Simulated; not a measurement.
## TaN: single-point calculation

TaN (4 atoms in the cell), computed with DFT, PBE, plane waves, PAW, no spin polarisation.

The structure derives from an entry of the Crystallography Open Database. Figures and captions count atoms from 1; the log counts them from 0 in places.

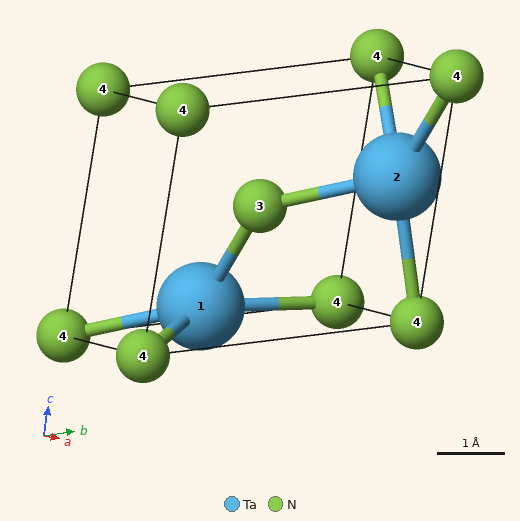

*The input geometry (ball-and-stick view of the cell of the calculation, seen slightly off an axis; atoms are numbered from 1 in the order of the input).*

The input:
```yaml
crystal:
  lattice:
    - [2.9501846796, 0.0, 0.0]
    - [1.4750923398, -2.5549348784, -2.8977716012]
    - [1.4750923398, 2.5549348784, -2.8977716012]
  atoms:
    - { symbol: Ta, position: [0.25, 0.4166666667, 0.0833333333] }
    - { symbol: Ta, position: [0.75, 0.9166666667, 0.5833333333] }
    - { symbol: "N", position: [0.5, 0.5, 0.5] }
    - { symbol: "N", position: [0.0, 0.0, 0.0] }
basis:
  ecutwfc: 420
kpoints:
  mp_grid: { grid: [12, 12, 12], shift: [0.5, 0.5, 0.5] }
hamiltonian:
  xc: pbe
scf:
  occupations: { method: gaussian, width: 0.15 }
output:
  forces: true
  eigenvalues: true
  stress: true
```

Machine: 1 thread of Arm Neoverse N1, 24 GiB of memory available, shared host.

Command:
```bash
dft run input.yaml --threads 1 --pin off --max-ram 2560MiB --backend cpu --events-out ev --progress --plain --runs-dir out
```

Log:
```
Warning: crystal.symmetry: narrowed to the stabiliser of the k-point mesh — unitary ops 8 → 4; excluded 4 operations that carry a point of the 12×12×12 mesh (shift [0.5, 0.5, 0.5]) off the mesh (the run samples exactly the mesh kpoints.mp_grid names, as under crystal.symmetry.detect: false, and its converged state has the mesh's symmetry, not the crystal's; ε∞, the Born charges and the force constants of a linear response (`dielectric:` by the response, `phonons.method: dfpt`) are averaged over those of the crystal's operations that the state keeps within a tolerance, where `mesh_tensors`, `unaveraged_element` or `gamma_mean_max_change_ev_ang2` stands beside them; a row that `dielectric.field_direction` solves alone is averaged likewise, with nothing beside; a Γ-centred mesh of equal divisions is mapped onto itself by every operation and keeps the whole group, as does a half-shifted one under kpoints.further_shifts: images)
Engine: dft, aarch64-unknown-linux-gnu
Pseudopotentials: kind: paw
Pseudopotential: Ta, paw, valence charge 13, recommended cutoff 420 eV (normal), Ta.paw
Pseudopotential: N, paw, valence charge 5, recommended cutoff 420 eV (normal), N.paw
Functional definition: PBE
  parameter kappa = 0.804
  parameter beta = 0.06672455060314922
  exchange = pbe_x(kappa = kappa, mu = beta*pi^2/3)
  correlation = pbe_c(beta = beta)
Crystal: 4 atoms, lattice volume = 43.684 Å³
Basis set: ecut = 420 eV, 829 PW (Γ), exchange–correlation on 40×60×60 points (8 copies of the dense FFT grid, shifted against one another)
Bands: 22, of which v1, the nominal top of the filled ones, is band 18 counted from 1 (17 counted from 0)
Symmetry: 4 space group operations
k-points: 468 of 1728 (time reversal used)
Non-local potential: Ta, projectors of the file, l = 0: 3, l = 1: 2, l = 2: 2, l = 3: 1
Non-local potential: N, projectors of the file, l = 0: 2, l = 1: 2, l = 2: 1
PAW form: soft (Blöchl's): semilocal exchange-correlation on the pseudo side does not see the compensation charge
PAW one-centre angular grid: Ta, 590 points (default); XC on 64 Gauss nodes
PAW one-centre angular grid: N, 110 points (default); XC on 64 Gauss nodes
Initial density: superposition of atomic densities (neutral atoms: chi_scale 0, normalization atom), corrected by the library's trained network
Initial wavefunctions: pseudopotential atomic-orbital guess
Functional: x = pbe(κ = 0.804, μ = 0.2195149727645171), c = pbe(β = 0.06672455060314922)
SCF iter   1: F=—  HF=-20637.056006 eV  |F-HF|=—  |Δ(HF+E_count)|=         —  Δρ=7.83e-3  dr2=1.14e-2  ethr=1.77e-3  ⟨swp⟩=5.0  Hψ=45336  notcnv=0
preconditioner: auto → Kerker (q_TF=auto, 2.642 Å⁻¹)  [metal: Δε(μ)=0.025 eV  Ē_g=9.705 eV  σ=0.150 eV  W_gap=0.09  n_scr=16 (ndim 8)  ℏωp=25.1 eV  f_vac=0.000  D(μ)=0.14/eV (n_scr^D=0)]
SCF iter   2: F=—  HF=-20637.057854 eV  |F-HF|=—  |Δ(HF+E_count)|=   1.85e-3  Δρ=4.58e-3  dr2=4.05e-3  ethr=3.17e-5  ⟨swp⟩=1.0  Hψ=14050  notcnv=0
SCF iter   3: F=—  HF=-20637.058981 eV  |F-HF|=—  |Δ(HF+E_count)|=   1.13e-3  Δρ=1.03e-3  dr2=5.11e-4  ethr=1.13e-5  ⟨swp⟩=2.0  Hψ=14954  notcnv=0
SCF iter   4: F=—  HF=-20637.058919 eV  |F-HF|=—  |Δ(HF+E_count)|=   6.16e-5  Δρ=3.80e-4  dr2=4.10e-5  ethr=1.42e-6  ⟨swp⟩=2.0  Hψ=13657  notcnv=0
SCF iter   5: F=—  HF=-20637.058911 eV  |F-HF|=—  |Δ(HF+E_count)|=   8.50e-6  Δρ=5.07e-5  dr2=7.45e-7  ethr=1.14e-7  ⟨swp⟩=2.5  Hψ=14648  notcnv=0
SCF iter   6: F=-20637.058911 eV  HF=-20637.058911 eV  |F-HF|=4.33e-9  |Δ(HF+E_count)|=   3.11e-7  Δρ=1.44e-5  dr2=9.23e-8  ethr=2.78e-10  ⟨swp⟩=6.0  Hψ=45658  notcnv=0
SCF 1 converged in 6 iterations: F = -20637.058911 eV  dr2 = 9.23e-8
  greatest PAW one-centre occupation: 0.999 electrons in one spin orbital (limit 2), on the Ta atom at site 1 (counted from 0), in its partial waves of l = 0
```

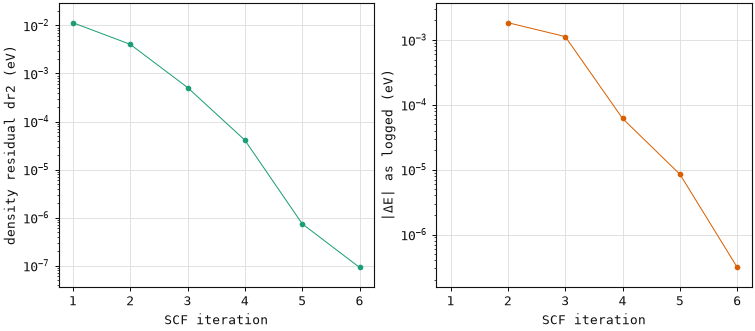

*Convergence of the self-consistent field: density residual dr2 and size of the energy change against the SCF iteration.*

The residual falls at every step.

```
SCF converged after 6 iterations
Free energy (F): -20637.058911 eV
Harris-Foulkes:  -20637.058911 eV  (|F-HF|=4.33e-9)
Internal energy: -20637.057362 eV  (E = F + TS)
E sigma→0 (E₀):  -20637.058137 eV
Entropy (-TS):   -0.001549 eV (-0.387 meV/atom)
Fermi energy:    19.928194 eV
--- Per-component energies (eV) ---
  E_band       = -114.160163
  E_kinetic    = 997.549906
  E_local      = -1223.946066  (includes V_loc(G=0)·N_el)
  E_nonlocal   = 119.153236
  E_hartree    = 411.294836
  E_xc         = -559.649045
  E_vxc        = -564.407788  (∫ρ·V_xc dr)
  E_paw        = -17048.236911  (= ΣΔE_a)
  E_vpaw       = -265.095646  (= ΣTr[D̂ρ^β])
  E_aug_tail   = 0.000420  (compensation charges beyond the density's cutoff)
  E_ewald      = -3333.223739
  E_smearing   = -0.001549  (= −TS)
  E_closure    = 0.000000  (closes the sum)
  Σ components = -20637.058911   (vs F -20637.058911, Δ=0.00e0)
--- Forces (eV/Å), atoms counted from 1 ---
  atom   1  Ta     0.00000000    -0.00025015    -0.00000000
  atom   2  Ta     0.00000000    -0.00025015    -0.00000000
  atom   3  N      0.00000000     0.00024989    -0.00000000
  atom   4  N      0.00000000     0.00024989    -0.00000000
  max |Σ_I F_I| component: 5.15e-7 eV/Å
--- Stress (GPa, compression-positive) ---
        0.019515      -0.000000      -0.002245
       -0.000000      -0.010367       0.000000
       -0.002245       0.000000       0.007585
  P = ⅓ Tr σ = 0.0056 GPa (0.056 kbar)
--- Band table (eV; the first three rows and the last of 468) ---
  k-point 0: bands = ["-48.5357", "-48.4194", "-15.5100", "-15.4534", "-14.8885", "-14.7699", "-14.6423", "-14.6316", "2.3213", "4.2353", "12.7071", "13.5904", "14.5777", "15.3543", "15.4653", "15.7984", "17.0197", "19.5306", "22.1718", "23.2996", "23.3420", "23.9741"]
  k-point 1: bands = ["-48.5329", "-48.4222", "-15.4901", "-15.4444", "-14.9180", "-14.7695", "-14.6575", "-14.6329", "2.4243", "4.2593", "12.5864", "13.7650", "14.6457", "15.2757", "15.5077", "15.5330", "17.2432", "19.3885", "22.4150", "22.8448", "22.8648", "23.7631"]
  k-point 2: bands = ["-48.5263", "-48.4286", "-15.4566", "-15.4109", "-14.9719", "-14.7651", "-14.7036", "-14.6396", "2.6520", "4.2995", "12.4683", "14.0252", "14.7849", "15.0547", "15.1122", "15.6355", "17.5468", "19.0770", "22.2668", "22.3693", "23.0332", "23.3838"]
  k-point 467: bands = ["-48.4444", "-48.4410", "-15.3799", "-15.3358", "-15.2043", "-15.0816", "-15.0658", "-14.9284", "4.3728", "4.5328", "12.9717", "13.1168", "13.5056", "13.7198", "14.6754", "15.1081", "18.7464", "19.0363", "22.2443", "22.2688", "24.0845", "24.0979"]
```

Results in brief:

| quantity | value |
| --- | --- |
| outcome | converged |
| space group (tolerance 0.01 Å) | P-6m2 (187) |
| electrons treated | 36 |
| free energy | −20637.0589 eV |
| Fermi energy | 19.928 eV |
| gap on the k-point mesh | none (metallic) |
| pressure | 0.01 GPa |
| largest force (length of the vector) | under 0.001 eV/Å |
| wall time | 60 s |
| peak memory | 0.65 GiB |

Settings chosen away from the usual ones: kpoints.mp_grid.shift set to [0.5, 0.5, 0.5]. The program warns: the k-point mesh lowers the symmetry that the run can use. Spin–orbit coupling is left out, which matters for Ta.
